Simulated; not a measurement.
# How the atoms sit in ZnS₂

ZnS₂ (space group Pa3̄, No. 205); a = 5.889 Å. The picture shows the structure after relaxing cell and atoms with PBEsol.

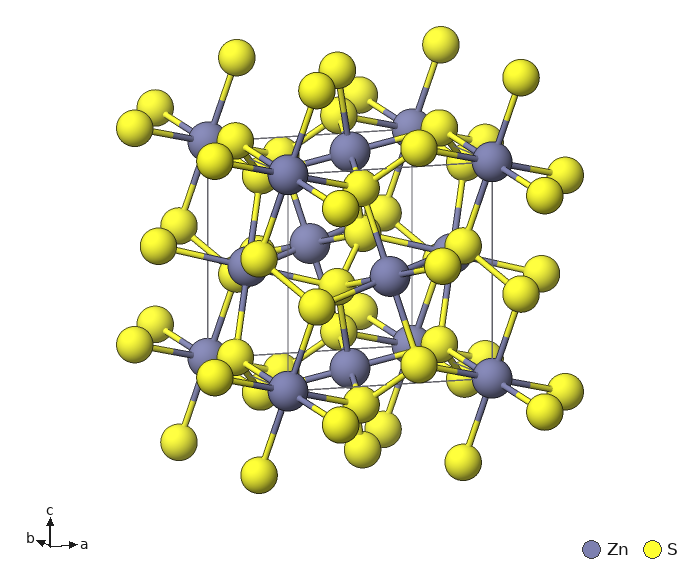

The frame is the conventional cell. Atoms beyond the cell are drawn where they complete the neighbours of those inside.

Each Zn has six S neighbours, 2.49 Å away, at the corners of an octahedron. The ZnS₆ octahedra share corners with one another. Each S is bound to one S and three Zn. The bonds link all atoms into one three-dimensional net.

With 4 formula units in a cell of 204.2 Å³ the density is 4.21 g/cm³. The structure is taken as given: this run doesn't tell whether it is the form that the compound takes at room conditions.

Measured cost: 37 s on 4 threads of Arm Neoverse V1, shared host (cell relaxation, PBEsol, ZnS2, 12 atoms, k-mesh 6×6×6, cutoff 420 eV).
